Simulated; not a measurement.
**Single-point calculation of ZrSi$_{2}$**

ZrSi$_{2}$ (6 atoms in the cell), computed with DFT LDA, scalar-relativistic, plane waves, PAW, no spin polarisation.

The structure derives from a Materials Project entry. It belongs to a series of runs on one base structure; here: band edges of the strained film's bulk. Figures and captions count atoms from 1; the log counts them from 0 in places.

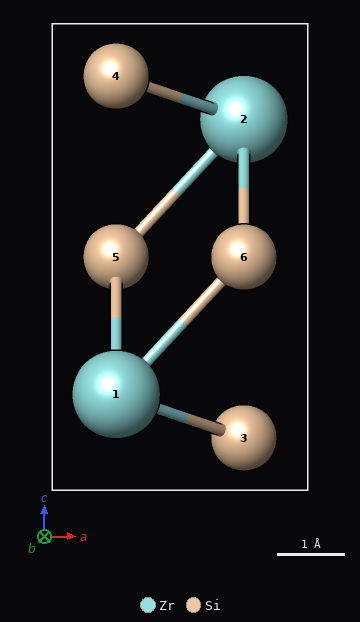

**Figure 1.** The structure (ball-and-stick view of the cell of the calculation, along the b axis; atoms are numbered from 1 in the order of the input).

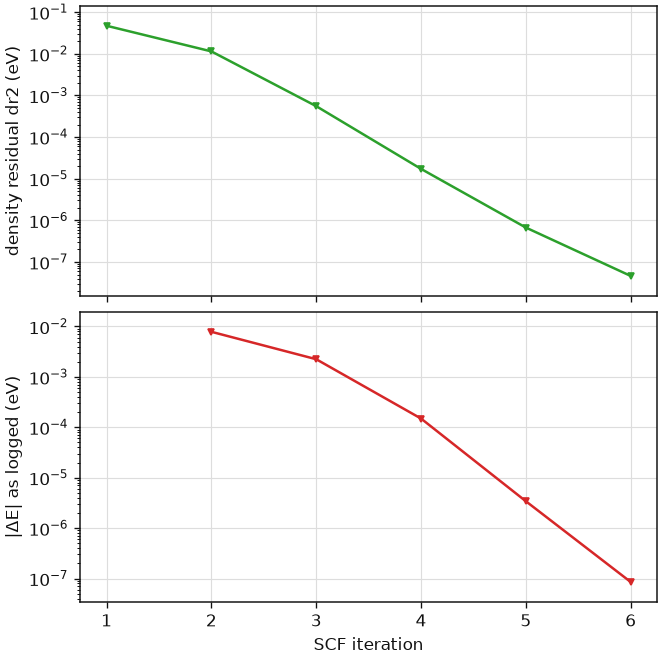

**Figure 2.** Convergence of the self-consistent field: density residual dr2 and size of the energy change against the SCF iteration. The residual falls at every step.

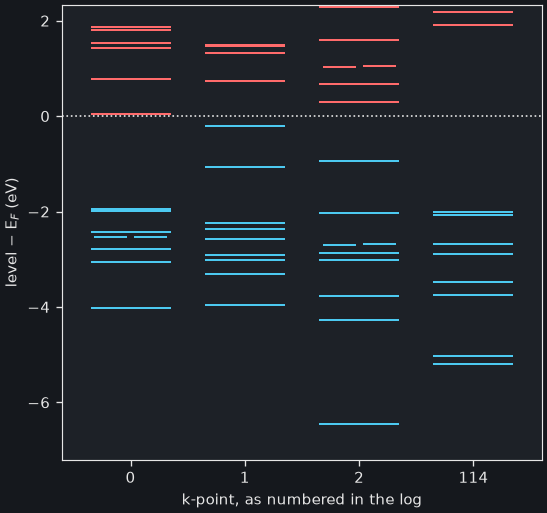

**Figure 3.** Kohn–Sham levels near the Fermi level (dotted) at the few k-points that the log prints; levels within 0.02 eV of each other stand side by side. The system is metallic on the full mesh.

The input that produced these results follows, with the program's output.

### The input
```yaml
crystal:
  lattice:
    - [3.8197500128, 0.0, 0.0]
    - [0.0, 3.8197499908, 0.0004100143]
    - [0.0, -1.9091403209, 6.9774886827]
  atoms:
    - { symbol: Zr, position: [0.25, 0.1026781692, 0.2053761215] }
    - { symbol: Zr, position: [0.75, 0.8973218308, 0.7946238785] }
    - { symbol: Si, position: [0.75, 0.5561148322, 0.1123357025] }
    - { symbol: Si, position: [0.25, 0.4438851678, 0.8876642975] }
    - { symbol: Si, position: [0.25, 0.7497648584, 0.5002446768] }
    - { symbol: Si, position: [0.75, 0.2502351416, 0.4997553232] }
basis:
  ecutwfc: 420
kpoints:
  mp_grid: { grid: [9, 9, 5] }
hamiltonian:
  xc: lda
scf:
  occupations: { method: gaussian, width: 0.1 }
output:
  forces: true
  stress: true
  eigenvalues: true
```

Command:
```bash
dft run input.yaml --threads 4 --pin off --max-ram 8192MiB --backend cpu --events-out ev --progress --plain --runs-dir out
```

### Output
```
Engine: dft, aarch64-unknown-linux-gnu
Pseudopotentials: kind: paw
Pseudopotential: Zr, paw, valence charge 12, recommended cutoff 420 eV (normal), Zr.paw
Pseudopotential: Si, paw, valence charge 4, recommended cutoff 420 eV (normal), Si.paw
Functional definition: SPW92
  exchange = slater_x
  correlation = pw_c
Crystal: 6 atoms, lattice volume = 101.808 Å³
Basis set: ecut = 420 eV, 1997 PW (Γ)
Bands: 26, of which v1, the nominal top of the filled ones, is band 20 counted from 1 (19 counted from 0)
Symmetry: 4 space group operations
Space group: P21/m (ITA 11), of the structure as read, at distance tolerance 4.7e-5 Å
k-points: 115 of 405
Non-local potential: Zr, projectors of the file, l = 0: 3, l = 1: 2, l = 2: 2, l = 3: 2
Non-local potential: Si, projectors of the file, l = 0: 2, l = 1: 2, l = 2: 2
PAW form: soft (Blöchl's): semilocal exchange-correlation on the pseudo side does not see the compensation charge
PAW frozen core: Zr, regenerated for the run's functional, and the local potential with it (the file was generated under x = pbe(κ = 0.804, μ = 0.2195149727645171), c = pbe(β = 0.06672455060314922))
PAW frozen core: Si, regenerated for the run's functional, and the local potential with it (the file was generated under x = pbe(κ = 0.804, μ = 0.2195149727645171), c = pbe(β = 0.06672455060314922))
PAW one-centre angular grid: Zr, 590 points (default); XC on 64 Gauss nodes
PAW one-centre angular grid: Si, 110 points (default); XC on 64 Gauss nodes
Initial density: superposition of atomic densities (neutral atoms: chi_scale 0, normalization atom), corrected by the library's trained network
Initial wavefunctions: pseudopotential atomic-orbital guess
Functional: x = slater, c = lda
SCF iter   1: F=—  HF=-10593.703814 eV  |F-HF|=—  |Δ(HF+E_count)|=         —  Δρ=5.80e-3  dr2=4.71e-2  ethr=1.77e-3  ⟨swp⟩=6.3  Hψ=15203  notcnv=0
preconditioner: auto → Kerker (q_TF=auto, 2.335 Å⁻¹)  [metal: Δε(μ)=0.025 eV  Ē_g=6.374 eV  σ=0.100 eV  W_gap=0.14  n_scr=18 (ndim 8)  ℏωp=18.0 eV  f_vac=0.000  D(μ)=1.45/eV (n_scr^D=2)]
SCF iter   2: F=—  HF=-10593.695977 eV  |F-HF|=—  |Δ(HF+E_count)|=   7.84e-3  Δρ=3.02e-3  dr2=1.14e-2  ethr=1.18e-4  ⟨swp⟩=1.1  Hψ=3919  notcnv=0
SCF iter   3: F=—  HF=-10593.693738 eV  |F-HF|=—  |Δ(HF+E_count)|=   2.24e-3  Δρ=6.25e-4  dr2=5.52e-4  ethr=2.86e-5  ⟨swp⟩=2.3  Hψ=3729  notcnv=0
SCF iter   4: F=—  HF=-10593.693589 eV  |F-HF|=—  |Δ(HF+E_count)|=   1.49e-4  Δρ=1.06e-4  dr2=1.72e-5  ethr=1.38e-6  ⟨swp⟩=2.3  Hψ=4106  notcnv=0
SCF iter   5: F=—  HF=-10593.693585 eV  |F-HF|=—  |Δ(HF+E_count)|=   3.41e-6  Δρ=2.45e-5  dr2=6.70e-7  ethr=4.30e-8  ⟨swp⟩=2.2  Hψ=4901  notcnv=0
SCF iter   6: F=-10593.693585 eV  HF=-10593.693585 eV  |F-HF|=2.50e-8  |Δ(HF+E_count)|=   8.53e-8  Δρ=5.91e-6  dr2=4.62e-8  ethr=2.50e-10  ⟨swp⟩=8.7  Hψ=13069  notcnv=0
SCF 1 converged in 6 iterations: F = -10593.693585 eV  dr2 = 4.62e-8
  greatest PAW one-centre occupation: 0.997 electrons in one spin orbital (limit 2), on the Zr atom at site 1 (counted from 0), in its partial waves of l = 0
SCF converged after 6 iterations
Free energy (F): -10593.693585 eV
Harris-Foulkes:  -10593.693585 eV  (|F-HF|=2.50e-8)
Internal energy: -10593.686231 eV  (E = F + TS)
E sigma→0 (E₀):  -10593.689908 eV
Entropy (-TS):   -0.007354 eV (-1.226 meV/atom)
Fermi energy:    12.157111 eV
--- Per-component energies (eV) ---
  E_band       = -137.980359
  E_kinetic    = 834.436105
  E_local      = -1557.464309  (includes V_loc(G=0)·N_el)
  E_nonlocal   = 273.212727
  E_hartree    = 532.830291
  E_xc         = -544.923794
  E_vxc        = -576.027852  (∫ρ·V_xc dr)
  E_paw        = -7642.008045  (= ΣΔE_a)
  E_vpaw       = -177.792310  (= ΣTr[D̂ρ^β])
  E_aug_tail   = 0.000071  (compensation charges beyond the density's cutoff)
  E_ewald      = -2490.847402
  E_core_change = 1.078125  (= ΣΔE_core)
  E_smearing   = -0.007354  (= −TS)
  E_closure    = -0.000000  (closes the sum)
  Σ components = -10593.693585   (vs F -10593.693585, Δ=0.00e0)
--- Forces (eV/Å), atoms counted from 1 ---
  atom   1  Zr     0.00000000     0.00017331    -0.00251673
  atom   2  Zr    -0.00000000    -0.00017331     0.00251673
  atom   3  Si     0.00000000     0.00001948    -0.00006851
  atom   4  Si    -0.00000000    -0.00001948     0.00006851
  atom   5  Si     0.00000000    -0.00052793    -0.00130486
  atom   6  Si    -0.00000000     0.00052793     0.00130486
  max |Σ_I F_I| component: 2.17e-19 eV/Å
--- Stress (GPa, compression-positive) ---
      -13.197688      -0.000000       0.000000
       -0.000000     -11.634590      -0.002769
        0.000000      -0.002769       0.002429
  P = ⅓ Tr σ = -8.2766 GPa (-82.766 kbar)
--- Band table (eV; the first three rows and the last of 115) ---
  k-point 0: bands = ["-36.4303", "-36.4083", "-14.6953", "-14.5914", "-14.5775", "-14.5559", "-14.5057", "-14.4737", "0.2999", "2.3958", "4.4684", "8.1266", "9.0982", "9.3736", "9.6239", "9.6287", "9.7260", "10.1745", "10.2216", "12.1947", "12.9399", "13.5846", "13.6996", "13.9689", "14.0213", "14.6751"]
  k-point 1: bands = ["-36.4301", "-36.4085", "-14.6895", "-14.5921", "-14.5769", "-14.5553", "-14.5063", "-14.4799", "0.4275", "2.0199", "4.9280", "8.1959", "8.8562", "9.1513", "9.2531", "9.5871", "9.7879", "9.9090", "11.0833", "11.9573", "12.8948", "13.4859", "13.6208", "13.6504", "14.5538", "14.6422"]
  k-point 2: bands = ["-36.4299", "-36.4087", "-14.6793", "-14.5931", "-14.5759", "-14.5543", "-14.5074", "-14.4909", "0.7952", "1.3689", "5.7133", "7.8796", "8.3812", "9.1408", "9.2791", "9.4638", "9.4785", "10.1350", "11.2208", "12.4471", "12.8346", "13.1964", "13.2010", "13.7448", "14.4374", "14.5392"]
  k-point 114: bands = ["-36.4097", "-36.4060", "-14.6910", "-14.6881", "-14.6841", "-14.6785", "-14.5225", "-14.4985", "3.2000", "3.8625", "4.5650", "4.9269", "6.9717", "7.1351", "8.4066", "8.6868", "9.2610", "9.4703", "10.0792", "10.1564", "14.0656", "14.3512", "14.8017", "14.8928", "15.3092", "15.5829"]
```

### Results in brief

| quantity | value |
| --- | --- |
| outcome | converged |
| space group (tolerance 0.01 Å) | Cmcm (63) |
| electrons treated | 40 |
| free energy | −10593.6936 eV |
| Fermi energy | 12.157 eV |
| gap on the k-point mesh | none (metallic) |
| pressure | −8.28 GPa |
| largest force (length of the vector) | 0.003 eV/Å |
| hardware | 4 threads of Arm Neoverse V2, 24 GiB of memory available, shared host |
| wall time | 3.5 s (CPU time 13 s) |
| peak memory | 0.54 GiB |
